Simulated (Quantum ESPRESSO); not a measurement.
Consider BeS (F-43m).

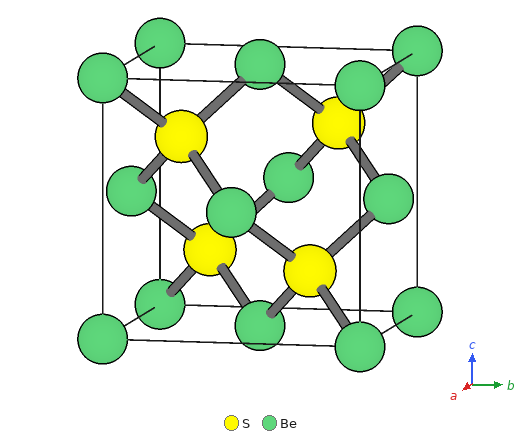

The structure (sulfur yellow, beryllium green). Bonds to atoms that aren't drawn are left out. Some periodic images of atoms are drawn too.

```xyz
2
Lattice="0.0000 2.4250 2.4250 2.4250 0.0000 2.4250 2.4250 2.4250 0.0000" Properties=species:S:1:pos:R:3 pbc="T T T"
S     3.6375    3.6375    3.6375
Be    0.0000    0.0000    0.0000
```

Absorber: atom 2, with 4 S at 2.10 Å (tetrahedral, site symmetry -43m). Method: Quantum ESPRESSO XSpectra, PBEsol, full core hole (charged cell), 12-atom cell with 5.9 Å between holes, 5×4×5 k points, dipole transitions, Lorentzian half width 0.3 eV up to 4 eV, rising linearly to 2.5 eV at 25 eV (counted from xe0, 1.3 eV below the zero used here).

The database entry behind the starting cell differs from later determinations by our own check (0.1 to 0.3 % short, probably kX units), so it need not match the best structure at ambient conditions.

**Question.** Where do the maxima of the Be K edge fall?

Main maxima up to 24 eV above the zero (height): 1.6 eV (3.06) and 11.4 eV (0.95). A K edge sees empty p states on the absorber. The total-energy difference plus the lowest empty eigenvalue puts the zero at 117.44 eV. One term is added: -4.47 eV, since the hole is spin-paired here and a spin-polarised one costs that much less in the free atom (computed apart). The photon energy is then 112.97 eV. The tabulated edge of the element is 111.5 eV. The functional and the charged cell's background leave an error in such absolute values: in the free atom PBEsol prices this hole 0.9 eV below PBE (computed apart), and PBE is itself good to a few eV.

The Be K spectrum (energy from the lowest empty level; intensity scaled to a mean of 1 over the first 20 eV; the points at xe0, where the cut of filled states can leave a spike, are interpolated):

```csv
E (eV),intensity
-2.0,0.06
-0.5,0.19
1.0,2.10
2.5,2.00
4.0,1.09
5.5,0.87
7.0,0.89
8.5,0.81
10.0,0.86
11.5,0.94
13.0,0.86
14.5,0.75
16.0,0.68
17.5,0.65
19.0,0.60
20.5,0.56
22.0,0.55
23.5,0.57
25.0,0.60
26.5,0.61
28.0,0.59
29.5,0.58
31.0,0.57
```

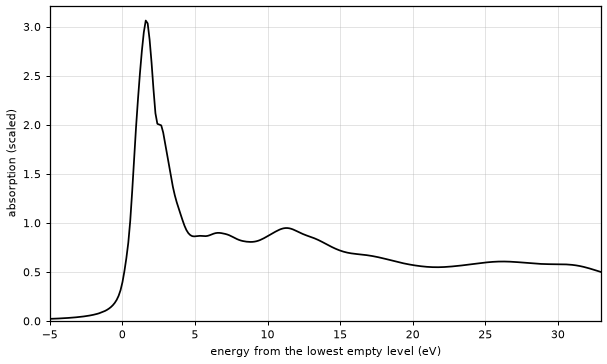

The Be K edge.

The holes are only 5.9 Å apart, so the shape is probably not converged with cell size; no larger cell was run here. The structure is a published determination, not relaxed.

Wall times of the underlying runs (PBEsol, BeS, cutoff 40 Ry), on shared hosts:

| program | run | atoms | k-mesh | core hole | hardware | wall time |
| --- | --- | --- | --- | --- | --- | --- |
| Quantum ESPRESSO's pw.x | SCF | 2 | 9×9×9 | – | 4 MPI ranks of Intel Xeon 6975P-C (Granite Rapids) | 2.3 s |
| Quantum ESPRESSO's pw.x | SCF | 12 | 4×3×4 | FCH | 4 MPI ranks of Intel Xeon 6975P-C (Granite Rapids) | 18 s |
| Quantum ESPRESSO's xspectra.x | a stored spectrum broadened anew | 12 | 5×4×5 | FCH | 1 thread of Intel Xeon 6975P-C (Granite Rapids) | 3.5 s |

Each time is that of one step. Some steps read the files of earlier runs, which need not all be listed here.

[Banner, clock and machine lines of the logs are left out without a mark of their own.]

[Logs are printed without paths, hosts, clocks, repeated set-up lines and the standing remarks that a program may print on its own settings, such as how far it seeks lower states.]

[Hosts, paths, dates, database ids (printed as entryN), source tags and the programs' standing remarks are cut or masked in the printed files.]

[Lists of maxima count a maximum above −3 eV only where it reaches 4 % of the highest in the window and stands out from its surroundings by 2 % of it (1.5 % where it reaches 55 %); shoulders and weaker maxima are passed over, and of the rest the first, up to two pre-edge ones and the few strongest are named.]

[This study's Quantum ESPRESSO runs used version 7.5.]
